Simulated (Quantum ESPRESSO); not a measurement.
# Neighbours in Li₆TeO₆, shell by shell

Li₆TeO₆ in the trigonal space group R3̄, with a = 7.842 Å and c = 6.876 Å. This is the relaxed structure, by PBEsol with D3(BJ) dispersion in Quantum ESPRESSO.

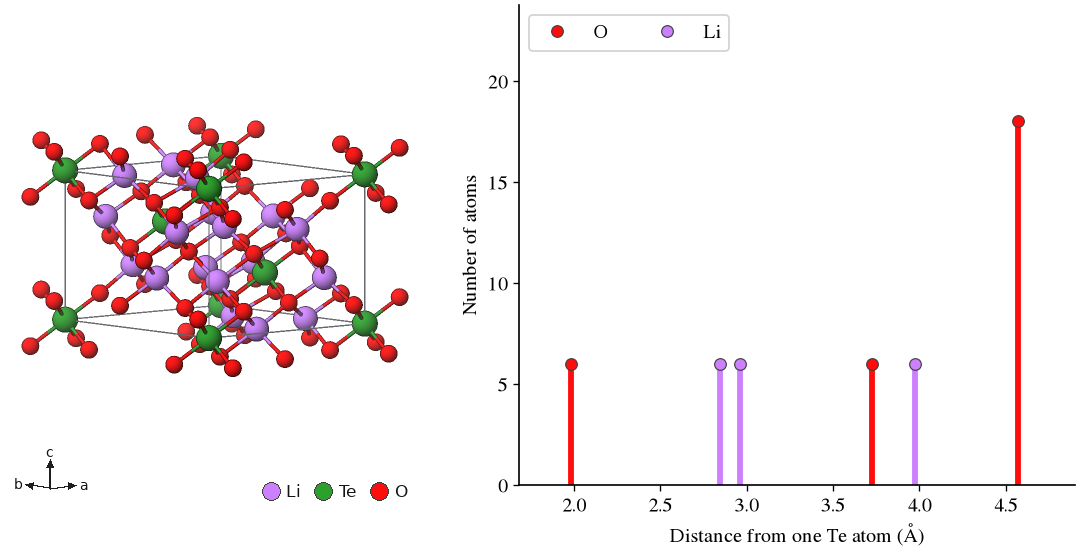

Counting outward from one Te, the atoms come in shells: 6 O at 1.98 Å, 6 Li at 2.84 Å, 6 Li at 2.96 Å and 6 O at 3.73 Å. These are the distances at which a pair distribution function of the crystal peaks.

| distance (Å) | element | atoms |
| --- | --- | --- |
| 1.980 | O | 6 |
| 2.845 | Li | 6 |
| 2.958 | Li | 6 |
| 3.725 | O | 6 |
| 3.975 | Li | 6 |
| 4.572 | O | 18 |

The relaxed cell's volume is 3.2 % smaller than the measured one.

Cost of the run (Quantum ESPRESSO's pw.x, cell relaxation, PBEsol-D3(BJ), Li6TeO6, 13 atoms, k-mesh 6×6×6, cutoff 544.2 eV): 4 min of wall time on 4 MPI ranks of Intel Xeon 6975P-C (Granite Rapids), shared host.

[This study's Quantum ESPRESSO runs used version 7.5.]
